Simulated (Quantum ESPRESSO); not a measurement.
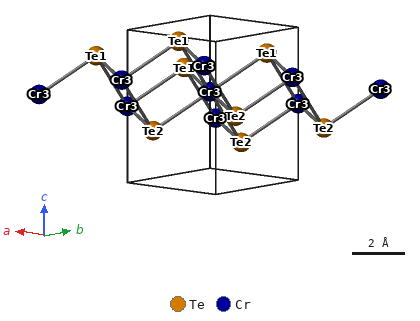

Fig. 1: The structure as given in the input (ball-and-stick view of the cell of the calculation, repeated 2 × 2 × 1, seen at an oblique angle; atoms are numbered from 1 in the order of the input). An atom can appear more than once, as a periodic image. Near neighbours in the periodic cell (some may lie outside the picture): Te has 3 Cr at 2.71 Å; Cr has 6 Te at 2.71 Å.

# CrTe₂: band-structure run (part 1 of 3)

- system: CrTe₂ (P-3m1, 3 atoms in the cell)
- method: Kohn-Sham DFT of a periodic cell, r2SCAN, SG15 PBE 1.2, spin-polarised (Quantum ESPRESSO 7.5)

The structure derives from a Materials Project entry.

Input file
```
&CONTROL
  calculation = 'scf'
  prefix = 'pwscf'
  outdir = './tmp'
  pseudo_dir = './pseudo'
  tprnfor = .true.
  disk_io = 'low'
/
&SYSTEM
  ibrav = 0
  celldm(1) = 8
  nat = 3
  ntyp = 2
  ecutwfc = 70
  nbnd = 35
  input_dft = 'r2scan'
  occupations = 'smearing'
  smearing = 'fd'
  degauss = 0.00367493
  nspin = 2
  starting_magnetization(1) = 0
  starting_magnetization(2) = 0.2143
  nosym = .true.
/
&ELECTRONS
  conv_thr = 1d-08
  electron_maxstep = 120
  mixing_beta = 0.3
/
ATOMIC_SPECIES
Te   127.6000 Te_ONCV_PBE-1.2.upf
Cr    51.9961 Cr_ONCV_PBE-1.2.upf
CELL_PARAMETERS alat
  0.9125628217029   0.0000000000000   0.0000000000000
 -0.4562814108632   0.7903025861580   0.0000000000000
  0.0000000000000   0.0000000000000   1.4644322082627
ATOMIC_POSITIONS crystal
Te     0.6666666667    0.3333333333    0.7478754700
Te     0.3333333333    0.6666666667    0.2521245300
Cr     0.0000000000    0.0000000000    0.5000000000
K_POINTS automatic
4 4 3 0 0 0
```

File bands.in
```
&CONTROL
  calculation = 'bands'
  prefix = 'pwscf'
  outdir = './tmp'
  pseudo_dir = './pseudo'
  disk_io = 'low'
  verbosity = 'high'
/
&SYSTEM
  ibrav = 0
  celldm(1) = 8
  nat = 3
  ntyp = 2
  ecutwfc = 70
  nbnd = 35
  input_dft = 'r2scan'
  occupations = 'smearing'
  smearing = 'fd'
  degauss = 0.00367493
  nspin = 2
  starting_magnetization(1) = 0
  starting_magnetization(2) = 0.2143
  nosym = .true.
/
&ELECTRONS
  conv_thr = 1d-08
  electron_maxstep = 120
  mixing_beta = 0.3
  diago_full_acc = .true.
  startingwfc = 'random'
/
ATOMIC_SPECIES
Te   127.6000 Te_ONCV_PBE-1.2.upf
Cr    51.9961 Cr_ONCV_PBE-1.2.upf
CELL_PARAMETERS alat
  0.9125628217029   0.0000000000000   0.0000000000000
 -0.4562814108632   0.7903025861580   0.0000000000000
  0.0000000000000   0.0000000000000   1.4644322082627
ATOMIC_POSITIONS crystal
Te     0.6666666667    0.3333333333    0.7478754700
Te     0.3333333333    0.6666666667    0.2521245300
Cr     0.0000000000    0.0000000000    0.5000000000
K_POINTS crystal
60
 0.0000000000  0.0000000000  0.0000000000 1
 0.0714285714  0.0000000000  0.0000000000 1
 0.1428571429  0.0000000000  0.0000000000 1
 0.2142857143  0.0000000000  0.0000000000 1
 0.2857142857  0.0000000000  0.0000000000 1
 0.3571428571  0.0000000000  0.0000000000 1
 0.4285714286  0.0000000000  0.0000000000 1
 0.5000000000  0.0000000000  0.0000000000 1
 0.4583333333  0.0833333333  0.0000000000 1
 0.4166666667  0.1666666667  0.0000000000 1
 0.3750000000  0.2500000000  0.0000000000 1
 0.3333333333  0.3333333333  0.0000000000 1
 0.2962962963  0.2962962963  0.0000000000 1
 0.2592592593  0.2592592593  0.0000000000 1
 0.2222222222  0.2222222222  0.0000000000 1
 0.1851851852  0.1851851852  0.0000000000 1
 0.1481481481  0.1481481481  0.0000000000 1
 0.1111111111  0.1111111111  0.0000000000 1
 0.0740740741  0.0740740741  0.0000000000 1
 0.0370370370  0.0370370370  0.0000000000 1
 0.0000000000  0.0000000000  0.0000000000 1
 0.0000000000  0.0000000000  0.1250000000 1
 0.0000000000  0.0000000000  0.2500000000 1
 0.0000000000  0.0000000000  0.3750000000 1
 0.0000000000  0.0000000000  0.5000000000 1
 0.0625000000  0.0000000000  0.5000000000 1
 0.1250000000  0.0000000000  0.5000000000 1
 0.1875000000  0.0000000000  0.5000000000 1
 0.2500000000  0.0000000000  0.5000000000 1
 0.3125000000  0.0000000000  0.5000000000 1
 0.3750000000  0.0000000000  0.5000000000 1
 0.4375000000  0.0000000000  0.5000000000 1
 0.5000000000  0.0000000000  0.5000000000 1
 0.4666666667  0.0666666667  0.5000000000 1
 0.4333333333  0.1333333333  0.5000000000 1
 0.4000000000  0.2000000000  0.5000000000 1
 0.3666666667  0.2666666667  0.5000000000 1
 0.3333333333  0.3333333333  0.5000000000 1
 0.3030303030  0.3030303030  0.5000000000 1
 0.2727272727  0.2727272727  0.5000000000 1
 0.2424242424  0.2424242424  0.5000000000 1
 0.2121212121  0.2121212121  0.5000000000 1
 0.1818181818  0.1818181818  0.5000000000 1
 0.1515151515  0.1515151515  0.5000000000 1
 0.1212121212  0.1212121212  0.5000000000 1
 0.0909090909  0.0909090909  0.5000000000 1
 0.0606060606  0.0606060606  0.5000000000 1
 0.0303030303  0.0303030303  0.5000000000 1
 0.0000000000  0.0000000000  0.5000000000 1
 0.5000000000  0.0000000000  0.5000000000 1
 0.5000000000  0.0000000000  0.4000000000 1
 0.5000000000  0.0000000000  0.3000000000 1
 0.5000000000  0.0000000000  0.2000000000 1
 0.5000000000  0.0000000000  0.1000000000 1
 0.5000000000  0.0000000000  0.0000000000 1
 0.3333333333  0.3333333333  0.0000000000 1
 0.3333333333  0.3333333333  0.1250000000 1
 0.3333333333  0.3333333333  0.2500000000 1
 0.3333333333  0.3333333333  0.3750000000 1
 0.3333333333  0.3333333333  0.5000000000 1
```

Command:
```bash
OMP_NUM_THREADS=1 mpirun -n 2 pw.x -nk 2 -in pw.in > pw.out
OMP_NUM_THREADS=1 mpirun -n 2 pw.x -nk 2 -in bands.in > bands.out
```

The program's output
```
This program is part of the open-source Quantum ESPRESSO suite
     for quantum simulation of materials; please cite
         "P. Giannozzi et al., J. Phys.:Condens. Matter 21 395502 (2009);
         "P. Giannozzi et al., J. Phys.:Condens. Matter 29 465901 (2017);
         "P. Giannozzi et al., J. Chem. Phys. 152 154105 (2020);
          URL
     in publications or presentations arising from this work. More details at

     IMPORTANT: XC functional enforced from input :
     Exchange-correlation= R2SCAN
                           (   0   0   0   0   0 497 498)
     Any further DFT definition will be discarded
     Please, verify this is what you really want

     K-points division:     npool     =       2
     Subspace diagonalization in iterative solution of the eigenvalue problem:
     a serial algorithm will be used

     G-vector sticks info
     --------------------
     sticks:   dense  smooth     PW     G-vecs:    dense   smooth      PW
     Sum        1039    1039    313                42873    42873    7259

     Using Slab Decomposition

     bravais-lattice index     =            0
     lattice parameter (alat)  =       8.0000  a.u.
     unit-cell volume          =     540.7486 (a.u.)^3
     number of atoms/cell      =            3
     number of atomic types    =            2
     number of electrons       =        46.00
     number of Kohn-Sham states=           35
     kinetic-energy cutoff     =      70.0000  Ry
     charge density cutoff     =     280.0000  Ry
     scf convergence threshold =      1.0E-08
     mixing beta               =       0.3000
     number of iterations used =            8  plain     mixing
     Exchange-correlation= R2SCAN
                           (   0   0   0   0   0 497 498)

     celldm(1)=   8.000000  celldm(2)=   0.000000  celldm(3)=   0.000000
     celldm(4)=   0.000000  celldm(5)=   0.000000  celldm(6)=   0.000000

     crystal axes: (cart. coord. in units of alat)
               a(1) = (   0.912563   0.000000   0.000000 )
               a(2) = (  -0.456281   0.790303   0.000000 )
               a(3) = (   0.000000   0.000000   1.464432 )

     reciprocal axes: (cart. coord. in units 2 pi/alat)
               b(1) = (  1.095815  0.632669 -0.000000 )
               b(2) = (  0.000000  1.265338  0.000000 )
               b(3) = (  0.000000 -0.000000  0.682859 )

     PseudoPot. # 1 for Te read from file:
     Te_ONCV_PBE-1.2.upf
     Pseudo is Norm-conserving, Zval = 16.0
     Generated using ONCVPSP code by D. R. Hamann
     Using radial grid of  602 points,  6 beta functions with:
                l(1) =   0
                l(2) =   0
                l(3) =   1
                l(4) =   1
                l(5) =   2
                l(6) =   2

     PseudoPot. # 2 for Cr read from file:
     Cr_ONCV_PBE-1.2.upf
     Pseudo is Norm-conserving, Zval = 14.0
     Generated using ONCVPSP code by D. R. Hamann
     Using radial grid of  602 points,  6 beta functions with:
                l(1) =   0
                l(2) =   0
                l(3) =   1
                l(4) =   1
                l(5) =   2
                l(6) =   2

     atomic species   valence    mass     pseudopotential
     Te               16.00   127.60000     Te( 1.00)
     Cr               14.00    51.99610     Cr( 1.00)

     Starting magnetic structure
     atomic species   magnetization
     Te              0.000
     Cr              0.214

     No symmetry found

   Cartesian axes

     site n.     atom                  positions (alat units)
         1        Te     tau(   1) = (   0.4562814   0.2634342   1.0952129  )
         2        Te     tau(   2) = (  -0.0000000   0.5268684   0.3692193  )
         3        Cr     tau(   3) = (   0.0000000   0.0000000   0.7322161  )

     number of k points=    26  Fermi-Dirac smearing, width (Ry)=  0.0037
                       cart. coord. in units 2pi/alat
        k(    1) = (   0.0000000   0.0000000   0.0000000), wk =   0.0208333
        k(    2) = (   0.0000000   0.0000000   0.2276195), wk =   0.0416667
        k(    3) = (   0.0000000   0.3163345   0.0000000), wk =   0.0416667
        k(    4) = (   0.0000000   0.3163345   0.2276195), wk =   0.0416667
        k(    5) = (   0.0000000   0.3163345  -0.2276195), wk =   0.0416667
        k(    6) = (   0.0000000  -0.6326691   0.0000000), wk =   0.0208333
        k(    7) = (   0.0000000  -0.6326691   0.2276195), wk =   0.0416667
        k(    8) = (   0.2739537   0.1581673   0.0000000), wk =   0.0416667
        k(    9) = (   0.2739537   0.1581673   0.2276195), wk =   0.0416667
        k(   10) = (   0.2739537   0.1581673  -0.2276195), wk =   0.0416667
        k(   11) = (   0.2739537   0.4745018   0.0000000), wk =   0.0416667
        k(   12) = (   0.2739537   0.4745018   0.2276195), wk =   0.0416667
        k(   13) = (   0.2739537   0.4745018  -0.2276195), wk =   0.0416667
        k(   14) = (   0.2739537  -0.4745018   0.0000000), wk =   0.0416667
        k(   15) = (   0.2739537  -0.4745018   0.2276195), wk =   0.0416667
        k(   16) = (   0.2739537  -0.4745018  -0.2276195), wk =   0.0416667
        k(   17) = (   0.2739537  -0.1581673   0.0000000), wk =   0.0416667
        k(   18) = (   0.2739537  -0.1581673   0.2276195), wk =   0.0416667
        k(   19) = (   0.2739537  -0.1581673  -0.2276195), wk =   0.0416667
        k(   20) = (  -0.5479075  -0.3163345   0.0000000), wk =   0.0208333
        k(   21) = (  -0.5479075  -0.3163345   0.2276195), wk =   0.0416667
        k(   22) = (  -0.5479075  -0.0000000   0.0000000), wk =   0.0416667
        k(   23) = (  -0.5479075  -0.0000000   0.2276195), wk =   0.0416667
        k(   24) = (  -0.5479075  -0.0000000  -0.2276195), wk =   0.0416667
        k(   25) = (  -0.5479075  -0.9490036   0.0000000), wk =   0.0208333
        k(   26) = (  -0.5479075  -0.9490036   0.2276195), wk =   0.0416667

     Dense  grid:    42873 G-vectors     FFT dimensions: (  40,  40,  64)

     WARNING: libxc functional with ID  497 depends
      on external parameters: check the user_guide of
      QE if you need to modify them or to check their
      default values.

     WARNING: libxc functional with ID  498 depends
      on external parameters: check the user_guide of
      QE if you need to modify them or to check their
      default values.
     Generating pointlists ...
     new r_m :   0.2639 (alat units)  2.1114 (a.u.) for type    1
     new r_m :   0.2639 (alat units)  2.1114 (a.u.) for type    2

     Initial potential from superposition of free atoms

     starting charge      45.8548, renormalised to      46.0000
     Starting wfcs are random

     Self-consistent Calculation

     iteration #  1     ecut=    70.00 Ry     beta= 0.30
     Davidson diagonalization with overlap
     ethr =  1.00E-02,  avg # of iterations =  9.9

     total energy              =    -514.92100414 Ry
     estimated scf accuracy    <      28.24620777 Ry

     total magnetization       =     2.79 Bohr mag/cell
     absolute magnetization    =     3.67 Bohr mag/cell

     iteration #  2     ecut=    70.00 Ry     beta= 0.30
     Davidson diagonalization with overlap
     ethr =  1.00E-02,  avg # of iterations =  1.0

     total energy              =    -515.17142736 Ry
     estimated scf accuracy    <      16.03442897 Ry

     total magnetization       =     2.28 Bohr mag/cell
     absolute magnetization    =     3.27 Bohr mag/cell

     iteration #  3     ecut=    70.00 Ry     beta= 0.30
     Davidson diagonalization with overlap
     ethr =  1.00E-02,  avg # of iterations =  1.6

     total energy              =    -514.36559891 Ry
     estimated scf accuracy    <      19.72954619 Ry

     total magnetization       =     0.93 Bohr mag/cell
     absolute magnetization    =     1.50 Bohr mag/cell

     iteration #  4     ecut=    70.00 Ry     beta= 0.30
     Davidson diagonalization with overlap
     ethr =  1.00E-02,  avg # of iterations =  1.0

     total energy              =    -515.51850697 Ry
     estimated scf accuracy    <       0.14299116 Ry

     total magnetization       =     2.33 Bohr mag/cell
     absolute magnetization    =     3.64 Bohr mag/cell

     iteration #  5     ecut=    70.00 Ry     beta= 0.30
     Davidson diagonalization with overlap
     ethr =  3.11E-04,  avg # of iterations =  2.3

     total energy              =    -515.53141204 Ry
     estimated scf accuracy    <       0.07717000 Ry

     total magnetization       =     2.44 Bohr mag/cell
     absolute magnetization    =     3.83 Bohr mag/cell

     iteration #  6     ecut=    70.00 Ry     beta= 0.30
     Davidson diagonalization with overlap
     ethr =  1.68E-04,  avg # of iterations =  1.2

     total energy              =    -515.53794033 Ry
     estimated scf accuracy    <       0.03992219 Ry

     total magnetization       =     2.47 Bohr mag/cell
     absolute magnetization    =     3.96 Bohr mag/cell

     iteration #  7     ecut=    70.00 Ry     beta= 0.30
     Davidson diagonalization with overlap
     ethr =  8.68E-05,  avg # of iterations =  1.5

     total energy              =    -515.54030755 Ry
     estimated scf accuracy    <       0.00342918 Ry

     total magnetization       =     2.51 Bohr mag/cell
     absolute magnetization    =     4.20 Bohr mag/cell

     iteration #  8     ecut=    70.00 Ry     beta= 0.30
     Davidson diagonalization with overlap
     ethr =  7.45E-06,  avg # of iterations =  4.0

     total energy              =    -515.54061421 Ry
     estimated scf accuracy    <       0.00055398 Ry

     total magnetization       =     2.51 Bohr mag/cell
     absolute magnetization    =     4.26 Bohr mag/cell

     iteration #  9     ecut=    70.00 Ry     beta= 0.30
     Davidson diagonalization with overlap
     ethr =  1.20E-06,  avg # of iterations =  2.1

     total energy              =    -515.54074674 Ry
     estimated scf accuracy    <       0.00011478 Ry

     total magnetization       =     2.49 Bohr mag/cell
     absolute magnetization    =     4.32 Bohr mag/cell

     iteration # 10     ecut=    70.00 Ry     beta= 0.30
     Davidson diagonalization with overlap
     ethr =  2.50E-07,  avg # of iterations =  1.2

     total energy              =    -515.54078340 Ry
     estimated scf accuracy    <       0.00003165 Ry

     total magnetization       =     2.49 Bohr mag/cell
     absolute magnetization    =     4.34 Bohr mag/cell

     iteration # 11     ecut=    70.00 Ry     beta= 0.30
     Davidson diagonalization with overlap
     ethr =  6.88E-08,  avg # of iterations =  2.0

     total energy              =    -515.54081360 Ry
     estimated scf accuracy    <       0.00002209 Ry

     total magnetization       =     2.48 Bohr mag/cell
     absolute magnetization    =     4.37 Bohr mag/cell

     iteration # 12     ecut=    70.00 Ry     beta= 0.30
     Davidson diagonalization with overlap
     ethr =  4.80E-08,  avg # of iterations =  1.0

     total energy              =    -515.54081544 Ry
     estimated scf accuracy    <       0.00000557 Ry

     total magnetization       =     2.48 Bohr mag/cell
     absolute magnetization    =     4.38 Bohr mag/cell

     iteration # 13     ecut=    70.00 Ry     beta= 0.30
     Davidson diagonalization with overlap
     ethr =  1.21E-08,  avg # of iterations =  2.0

     total energy              =    -515.54081918 Ry
     estimated scf accuracy    <       0.00000084 Ry

     total magnetization       =     2.48 Bohr mag/cell
     absolute magnetization    =     4.40 Bohr mag/cell

     iteration # 14     ecut=    70.00 Ry     beta= 0.30
     Davidson diagonalization with overlap
     ethr =  1.82E-09,  avg # of iterations =  1.0

     total energy              =    -515.54081924 Ry
     estimated scf accuracy    <       0.00000004 Ry

     total magnetization       =     2.48 Bohr mag/cell
     absolute magnetization    =     4.40 Bohr mag/cell

     iteration # 15     ecut=    70.00 Ry     beta= 0.30
     Davidson diagonalization with overlap
     ethr =  9.59E-11,  avg # of iterations =  2.0

     total energy              =    -515.54081927 Ry
     estimated scf accuracy    <       0.00000001 Ry

     total magnetization       =     2.48 Bohr mag/cell
     absolute magnetization    =     4.40 Bohr mag/cell

     iteration # 16     ecut=    70.00 Ry     beta= 0.30
     Davidson diagonalization with overlap
     ethr =  2.83E-11,  avg # of iterations =  2.0

     Magnetic moment per site  (integrated on atomic sphere of radius R)
     atom   1 (R=0.264)  charge= 13.1698  magn= -0.2904
     atom   2 (R=0.264)  charge= 13.1698  magn= -0.2904
     atom   3 (R=0.264)  charge= 12.4806  magn=  3.2010

     End of self-consistent calculation

 ------ SPIN UP ------------

          k = 0.0000 0.0000 0.0000 (  5347 PWs)   bands (ev):

   -64.8891 -35.6441 -35.6441 -35.6340 -25.5347 -25.5347 -25.5308 -25.5308
   -25.5131 -25.5131 -25.5060 -25.5060 -25.5039 -25.5010  -2.3582  -0.4896
     5.2834   7.5818   7.5818   8.6221   8.6221   8.8923  11.4512  11.4512
    11.7852  12.8315  12.8315  15.8073  16.7564  18.2869  18.2869  20.2509
    21.3236  21.3236  21.9683

          k = 0.0000 0.0000 0.2276 (  5377 PWs)   bands (ev):

   -64.8891 -35.6441 -35.6441 -35.6340 -25.5336 -25.5336 -25.5317 -25.5317
   -25.5125 -25.5125 -25.5067 -25.5067 -25.5032 -25.5017  -2.0937  -0.9948
     6.3318   7.6091   7.6091   8.6178   8.6178   8.7941  10.2093  11.2414
    11.2414  13.1137  13.1137  16.0824  17.6577  18.0025  18.0025  19.9312
    20.2977  20.2977  20.8615

          k = 0.0000 0.3163 0.0000 (  5345 PWs)   bands (ev):

   -64.8889 -35.6476 -35.6451 -35.6338 -25.5333 -25.5323 -25.5314 -25.5281
   -25.5134 -25.5120 -25.5081 -25.5053 -25.5011 -25.4989  -1.7254  -0.2784
     6.0414   6.9038   7.7127   7.8333   8.3504   8.6695   9.4650  10.3281
    10.3680  12.4430  12.9476  16.1044  17.6966  17.9436  18.9647  19.8434
    20.0692  21.2058  21.3470

          k = 0.0000 0.3163 0.2276 (  5337 PWs)   bands (ev):

   -64.8889 -35.6476 -35.6451 -35.6338 -25.5338 -25.5319 -25.5302 -25.5292
   -25.5134 -25.5108 -25.5091 -25.5068 -25.5004 -25.4987  -1.4781  -0.6700
     6.4243   7.0371   7.7514   7.8755   8.3137   8.9576   9.2439   9.8789
    10.4101  12.2614  12.7681  16.3469  16.8374  18.0888  19.3625  19.3747
    20.9556  21.7352  22.1375

          k = 0.0000 0.3163-0.2276 (  5337 PWs)   bands (ev):

   -64.8889 -35.6476 -35.6451 -35.6338 -25.5342 -25.5318 -25.5314 -25.5276
   -25.5127 -25.5116 -25.5097 -25.5058 -25.5000 -25.4991  -1.4982  -0.6373
     6.3012   7.1632   7.4792   7.7962   8.3545   8.6836   9.7667  10.6786
    10.7939  11.2991  12.4137  15.6890  17.2976  18.3286  19.8428  19.9447
    21.2030  21.2099  21.3569

          k = 0.0000-0.6327 0.0000 (  5354 PWs)   bands (ev):

   -64.8888 -35.6510 -35.6460 -35.6336 -25.5357 -25.5305 -25.5275 -25.5268
   -25.5146 -25.5107 -25.5090 -25.5042 -25.4985 -25.4965  -0.6318  -0.3156
     5.3965   6.9968   7.5094   7.8246   7.9944   8.8741   8.9134   9.0476
     9.1871  11.7697  12.9866  15.5599  16.5925  17.0350  18.2514  20.9011
    21.9756  22.6186  23.1701

          k = 0.0000-0.6327 0.2276 (  5352 PWs)   bands (ev):

   -64.8888 -35.6510 -35.6460 -35.6336 -25.5349 -25.5313 -25.5291 -25.5251
   -25.5142 -25.5107 -25.5096 -25.5054 -25.4976 -25.4961  -0.5440  -0.3729
     5.2333   6.2555   7.6498   7.7174   8.5987   8.8717   9.0312   9.3601
     9.5508  12.4291  12.4499  14.9735  16.0772  17.4617  18.1999  19.5905
    20.9979  23.6739  24.6017

          k = 0.2740 0.1582 0.0000 (  5345 PWs)   bands (ev):
```

Time and hardware: the r2SCAN band structure behind this (3 atoms in its input) took 18 min on 2 MPI ranks of Intel Xeon Platinum 8259CL (Skylake/Cascade Lake). The host was shared with other jobs, which can slow a run.
